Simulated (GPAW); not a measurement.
Two runs on SiO2 (Quartz).

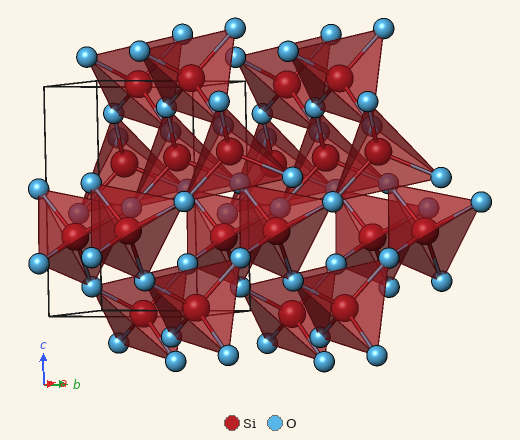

The structure (silicon red, oxygen blue). 2×2×1 cells are drawn. Some periodic images of atoms are drawn too.

The structure is trigonal, space group P3_121 (No. 152). Conventional cell: a = 4.916 Å, b = 4.916 Å, c = 5.409 Å, α = 90.00°, β = 90.00°, γ = 120.00°. Nearest to Si lie 4 O at 1.61 Å. O has 2 Si at 1.61 Å nearest. Farther neighbours and most contacts between anions are not listed.

```xyz
9
Lattice="4.9158 0.0000 0.0000 -2.4579 4.2572 0.0000 0.0000 0.0000 5.4091" Properties=species:S:1:pos:R:3 pbc="T T T"
Si    2.6068    0.0000    1.8030
Si   -1.3034    2.2576    3.6061
Si    1.1545    1.9996    0.0000
O    -0.2994    1.7633    4.7654
O     1.0805    3.1163    1.1594
O    -0.7811    3.6348    2.9624
O     1.6768    0.6224    0.6437
O     2.1585    2.4939    4.2497
O     3.5384    1.1409    2.4467
```

The cell and positions come from the Crystallography Open Database and are kept as given unless a step says otherwise.

The first (GPAW, G0W0 on PBE, PAW, 3×3×4 mesh, 90 bands, screening to 50 eV, Godby-Needs plasmon pole) moved the gap on the mesh from 6.03 eV to 8.80 eV.

Question: What gap does the second give (GPAW, G0W0 on PBE, PAW, 3×3×4 mesh, 90 bands, screening to 50 eV, full frequency, Hilbert transform)?

8.81 eV, that is +0.001 eV from the first. These two treatments agree here; that need not hold for other pole counts or grids.

These stock PAW sets were not made for GW.

In the G0W0 run levels were corrected at 2 k points alone, so a gap called «on the mesh» is the least over those, and an edge elsewhere would be missed.

Wall times in the study that this comes from, which may hold more runs than are used here (GPAW, PBE, SiO2, 9 atoms, k-mesh 3×3×4, cutoff 600 eV), all on 4 MPI ranks of Intel Xeon Platinum 8375C at 2.90GHz (Ice Lake), shared host:

| run | bands | screening cutoff | frequencies | wall time |
| --- | --- | --- | --- | --- |
| states at fixed density | 100 | – | – | 29 s |
| G0W0 | 90 | 50 eV | plasmon pole | 57 s |
| G0W0 | 90 | 50 eV | full frequency | 76 s |

Each time is that of one step. Some steps read the files of earlier runs, which need not all be listed here.

[Paths, hosts, dates, memory and timing lines, banners, echoed tables and standing remarks are left out of the program output.]

[Logs are printed without paths, hosts, clocks, repeated set-up lines and the standing remarks that a program may print on its own settings, such as how far it seeks lower states.]

[Runs of the session that timed out or met a known fault of the program may be left out.]

[Hosts, paths, dates, database ids (printed as entryN), source tags and the programs' standing remarks are cut or masked in the printed files.]
